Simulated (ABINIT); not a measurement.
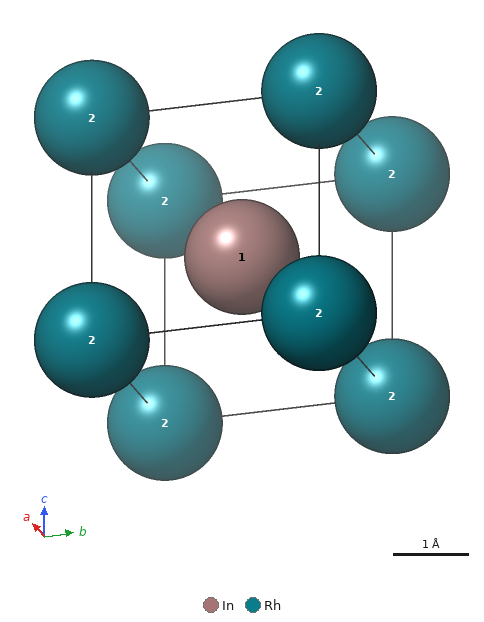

Figure 1. The structure as given in the input (spheres-only view of the cell of the calculation, seen at an oblique angle; atoms are numbered from 1 in the order of the input). An atom can appear more than once, as a periodic image.

## Phonon calculation of InRh (part 1 of 2)

- system: InRh (2 atoms in the cell)
- method: Kohn-Sham DFT of a periodic cell, PBEsol, PseudoDojo NC SR PBEsol v0.4.1 standard, no spin polarisation (ABINIT 10.8.3)

The structure derives from an entry of the Crystallography Open Database.

**The input**
```
# Datasets
ndtset 2

# Pseudopotentials
pp_dirpath "./"
pseudos "In.upf, Rh.upf"

# Structure
acell 3*1.0
rprim
     6.0395646943     0.0000000000     0.0000000000
     0.0000000000     6.0395646943     0.0000000000
     0.0000000000     0.0000000000     6.0395646943
ntypat 2
znucl 49 45
natom 2
typat 1 2
xred
            1/2            1/2            1/2
            0.0            0.0            0.0

# Plane-wave basis
ecut 40.0

# k points
ngkpt 10 10 10
nshiftk 1
shiftk 0.0 0.0 0.0

# Exchange and correlation
ixc -116133

# Bands and occupations
nband 23
occopt 3
tsmear 0.2 eV

# SCF cycle
nstep 80

# Output
prteig 0
prtebands 0
prtwf 0
prtden 0
prtpot 0

# Dataset 1: ground state
kptopt1 1
tolvrs1 1.0e-15
prtwf1 1
tolwfr1 1.0e-14
nbdbuf1 4
nline1 6

# Dataset 2: response at q = 0 to atomic displacements
rfphon2 1
rfatpol2 1 2
rfdir2 1 1 1
getwfk2 1
kptopt2 2
nqpt2 1
qpt2 0.0 0.0 0.0
tolvrs2 1.0e-8
```

**File mrgddb.in**
```
merged_DDB
InRh
2
runo_DS1_DDB
runo_DS2_DDB
```

**File anaddb.abi**
```
ddb_filepath "merged_DDB"
output_file "anaddb.abo"
outdata_prefix "ana"
asr 1
chneut 0
dipdip 0
dieflag 0
enunit 0
eivec 1
nph1l 1
qph1l 0.0 0.0 0.0 1.0
```

Run on 4 threads of Intel Xeon (Granite Rapids), 32 GiB of memory available, shared host.

Launch command:
```bash
mpirun --bind-to none -np 4 abinit run.abi > log 2>&1
mrgddb < mrgddb.in > mrgddb.log 2>&1
anaddb anaddb.abi > anaddb.log 2>&1
```

**Output**
```
.Version 10.8.3 of ABINIT
 DATASET    1 : space group Pm -3 m (#221); Bravais cP (primitive cubic)
================================================================================
 Values of the parameters that define the memory need for DATASET  1.
     intxc =       0    ionmov =       0      iscf =       7    lmnmax =       6
     lnmax =       6     mgfft =      36  mpssoang =       3    mqgrid =    3001
     natom =       2  nloc_mem =       1    nspden =       1   nspinor =       1
    nsppol =       1      nsym =      48    n1xccc =    2501    ntypat =       2
    occopt =       3   xclevel =       2
       mpw =        2685          nfft =       46656          nkpt =          56
================================================================================
================================================================================

 DATASET    2 : space group Pm -3 m (#221); Bravais cP (primitive cubic)
================================================================================
 Values of the parameters that define the memory need for DATASET  2 (RF).
     intxc =       0      iscf =       7    lmnmax =       6     lnmax =       6
     mgfft =      36  mpssoang =       3    mqgrid =    3001     natom =       2
  nloc_mem =       1    nspden =       1   nspinor =       1    nsppol =       1
      nsym =      48    n1xccc =    2501    ntypat =       2    occopt =       3
   xclevel =       2
      nfft =       46656          nkpt =         504
================================================================================
================================================================================

--------------------------------------------------------------------------------
------------- Echo of variables that govern the present computation ------------
--------------------------------------------------------------------------------
 -outvars: echo values of preprocessed input variables --------
            acell      1.0000000000E+00  1.0000000000E+00  1.0000000000E+00 Bohr
              amu      1.14820000E+02  1.02905500E+02
             ecut      4.00000000E+01 Hartree
           getwfk1          0
           getwfk2          1
                       outvar_i_n : Printing only first  50 k-points.
              ixc     -116133
           jdtset        1    2
                       outvar_i_n : Printing only first  50 k-points.
           kptopt1          1
           kptopt2          2
         kptrlatt       10    0    0      0   10    0      0    0   10
          kptrlen      6.03956469E+01
            natom           2
            nband1         23
            nband2         23
           nbdbuf1          4
           nbdbuf2          2
           ndtset           2
            ngfft          36      36      36
             nkpt1         56
             nkpt2        504
            nline1          6
            nline2          4
             nqpt1          0
             nqpt2          1
            nstep          80
             nsym          48
           ntypat           2
                       prtocc : prtvol=0, do not print more k-points.
                       prtocc : prtvol=0, do not print more k-points.
           occopt           3
        optdriver1          0
        optdriver2          1
           prtden           0
        prtebands           0
           prteig           0
            prtwf1          1
            prtwf2          0
           rfphon1          0
           rfphon2          1
            rprim      6.0395646943E+00  0.0000000000E+00  0.0000000000E+00
                       0.0000000000E+00  6.0395646943E+00  0.0000000000E+00
                       0.0000000000E+00  0.0000000000E+00  6.0395646943E+00
          spgroup         221
           tolvrs1     1.00000000E-15
           tolvrs2     1.00000000E-08
           tolwfr1     1.00000000E-14
           tolwfr2     0.00000000E+00
           tsmear      7.34986444E-03 Hartree
            typat      1  2
                       outvars : Printing only first  50 k-points.
           xangst      1.5979999989E+00  1.5979999989E+00  1.5979999989E+00
                       0.0000000000E+00  0.0000000000E+00  0.0000000000E+00
            xcart      3.0197823472E+00  3.0197823472E+00  3.0197823472E+00
                       0.0000000000E+00  0.0000000000E+00  0.0000000000E+00
             xred      5.0000000000E-01  5.0000000000E-01  5.0000000000E-01
                       0.0000000000E+00  0.0000000000E+00  0.0000000000E+00
            znucl       49.00000   45.00000

================================================================================

 chkinp: Checking input parameters for consistency, jdtset=   1.

 chkinp: Checking input parameters for consistency, jdtset=   2.

================================================================================
== DATASET  1 ==================================================================

--- !DatasetInfo
iteration_state: {dtset: 1, }
dimensions: {natom: 2, nkpt: 56, mband: 23, nsppol: 1, nspinor: 1, nspden: 1, mpw: 2685, }
cutoff_energies: {ecut:  40.0, pawecutdg:  -1.0, }
electrons: {nelect:   3.00000000E+01, charge:   0.00000000E+00, occopt:   3.00000000E+00, tsmear:   7.34986444E-03, }
meta: {optdriver: 0, ionmov: 0, optcell: 0, iscf: 7, paral_kgb: 0, }
...

 Real(R)+Recip(G) space primitive vectors, cartesian coordinates (Bohr,Bohr^-1):
 R(1)=  6.0395647  0.0000000  0.0000000  G(1)=  0.1655748  0.0000000  0.0000000
 R(2)=  0.0000000  6.0395647  0.0000000  G(2)=  0.0000000  0.1655748  0.0000000
 R(3)=  0.0000000  0.0000000  6.0395647  G(3)=  0.0000000  0.0000000  0.1655748
 Unit cell volume ucvol=  2.2030123E+02 bohr^3
 Angles (23,13,12)=  9.00000000E+01  9.00000000E+01  9.00000000E+01 degrees

 getcut: wavevector=  0.0000  0.0000  0.0000  ngfft=  36  36  36
         ecut(hartree)=     40.000   => boxcut(ratio)=   2.09364

--- Pseudopotential description ------------------------------------------------
- pspini: atom type   1  psp file is ./In.upf
  49.00000  13.00000  180301                  znucl, zion, pspdat
12 -116133 2 -1 1940                          pspcod,pspxc,lmax,lloc,mmax
     nproj     2     2     2

- pspini: atom type   2  psp file is ./Rh.upf
  45.00000  17.00000  180301                  znucl, zion, pspdat
12 -116133 2 -1 1568                          pspcod,pspxc,lmax,lloc,mmax
     nproj     2     2     2

   1.40075594E+03                                ecore*ucvol(ha*bohr**3)
--------------------------------------------------------------------------------

================================================================================

--- !BeginCycle
iteration_state: {dtset: 1, }
solver: {iscf: 7, nstep: 80, nline: 6, wfoptalg: 0, }
tolerances: {tolwfr: 1.00E-14, tolvrs: 1.00E-15, }
...

     iter   Etot(hartree)      deltaE(h)  residm     vres2
 ETOT  1  -183.48993057340    -1.835E+02 5.907E-02 4.616E+01
 ETOT  2  -183.51068325342    -2.075E-02 3.124E-06 1.406E+02
 ETOT  3  -183.54575871282    -3.508E-02 4.006E-04 3.748E+00
 ETOT  4  -183.54649266031    -7.339E-04 1.418E-05 1.433E-01
 ETOT  5  -183.54651867338    -2.601E-05 3.452E-07 2.182E-04
 ETOT  6  -183.54651874197    -6.859E-08 1.181E-09 6.145E-07
 ETOT  7  -183.54651874209    -1.293E-10 3.047E-12 1.718E-08
 ETOT  8  -183.54651874210    -1.762E-12 9.349E-14 4.801E-11
 ETOT  9  -183.54651874210    -5.770E-12 9.847E-15 3.556E-13
 ETOT 10  -183.54651874210     3.070E-12 9.871E-15 3.360E-14
 ETOT 11  -183.54651874210    -8.242E-13 9.882E-15 1.944E-15
 ETOT 12  -183.54651874209     7.446E-12 9.885E-15 1.079E-17

 At SCF step   12  max residual=  9.89E-15 < tolwfr=  1.00E-14 AND vres2   =  1.08E-17 < tolvrs=  1.00E-15 =>converged.

 Cartesian components of stress tensor (hartree/bohr^3)
  sigma(1 1)=  2.36144133E-05  sigma(3 2)=  0.00000000E+00
  sigma(2 2)=  2.36144133E-05  sigma(3 1)=  0.00000000E+00
  sigma(3 3)=  2.36144133E-05  sigma(2 1)=  0.00000000E+00

--- !ResultsGS
iteration_state: {dtset: 1, }
comment   : Summary of ground state results
lattice_vectors:
- [  6.0395647,   0.0000000,   0.0000000, ]
- [  0.0000000,   6.0395647,   0.0000000, ]
- [  0.0000000,   0.0000000,   6.0395647, ]
lattice_lengths: [   6.03956,    6.03956,    6.03956, ]
lattice_angles: [ 90.000,  90.000,  90.000, ] # degrees, (23, 13, 12)
lattice_volume:   2.2030123E+02
convergence: {deltae:  7.446E-12, res2:  1.079E-17, residm:  9.885E-15, diffor: null, }
etotal    :  -1.83546519E+02
entropy   :   0.00000000E+00
fermie    :   4.61587624E-01
cartesian_stress_tensor: # hartree/bohr^3
- [  2.36144133E-05,   0.00000000E+00,   0.00000000E+00, ]
- [  0.00000000E+00,   2.36144133E-05,   0.00000000E+00, ]
- [  0.00000000E+00,   0.00000000E+00,   2.36144133E-05, ]
pressure_GPa:  -6.9476E-01
xred      :
- [  5.0000E-01,   5.0000E-01,   5.0000E-01, In]
- [  0.0000E+00,   0.0000E+00,   0.0000E+00, Rh]
cartesian_forces: # hartree/bohr
- [ -0.00000000E+00,  -0.00000000E+00,  -0.00000000E+00, ]
- [ -0.00000000E+00,  -0.00000000E+00,  -0.00000000E+00, ]
force_length_stats: {min:   0.00000000E+00, max:   0.00000000E+00, mean:   0.00000000E+00, }
...

 Integrated electronic density in atomic spheres:
 ------------------------------------------------
 Atom  Sphere_radius  Integrated_density
    1        2.00000          9.91718059
    2        2.00000         14.17628071
================================================================================

 ----iterations are completed or convergence reached----
```

Timing: the PBEsol phonon run behind this took 93 s on 4 MPI ranks of Intel Xeon 6975P-C (Granite Rapids). The machine was shared with other jobs, which can slow a run.
